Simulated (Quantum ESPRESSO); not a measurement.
# Infrared spectrum of MgS from first principles

MgS, hexagonal, space group P6₃mc (No. 186), a = 3.984 Å and c = 6.356 Å. The modes were computed with LDA in Quantum ESPRESSO (a plane-wave cutoff of 612 eV and 6 × 6 × 4 k-points), at the computed lattice constants. Each line is drawn with a width of 12 cm⁻¹, chosen for the plot; the lines are those of transverse modes, and the longitudinal ones of polar modes lie higher.

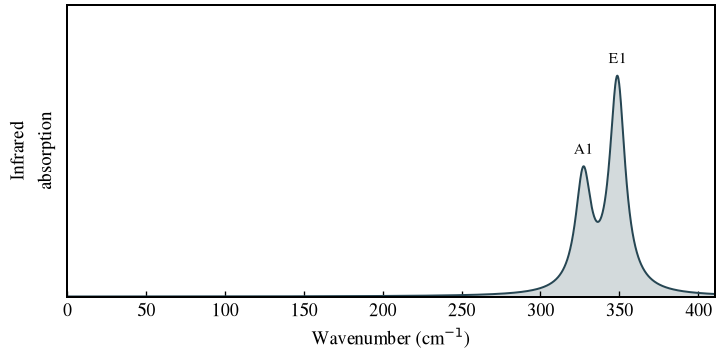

## Read from the plot

1. At which wavenumber is the strongest infrared line?
2. How many lines does the infrared spectrum show, counting those above 3 % of the strongest?

## Answers

1. 348.8 cm⁻¹.
2. Two, although there are 9 optical modes at the zone centre.

MgS normally takes another structure (Fm3̄m).

Measured cost of this study's runs, whether or not they are used above (LDA, MgS, 4 atoms, k-mesh 6×6×4, cutoff 45 Ry), on shared hosts:

| program | run | hardware | wall time |
| --- | --- | --- | --- |
| Quantum ESPRESSO's pw.x | SCF | 4 MPI ranks of Arm Neoverse V1 | 13 s |
| Quantum ESPRESSO's ph.x | phonons by linear response | 4 MPI ranks of Arm Neoverse V1 | 6.3 min |
| Quantum ESPRESSO's dynmat.x | zone-centre modes, IR and Raman | 1 thread of Arm Neoverse V1 | 0.46 s |

Each time is that of one step. Some steps read the files of earlier runs, which need not all be listed here.

[This study's Quantum ESPRESSO runs used version 7.5.]
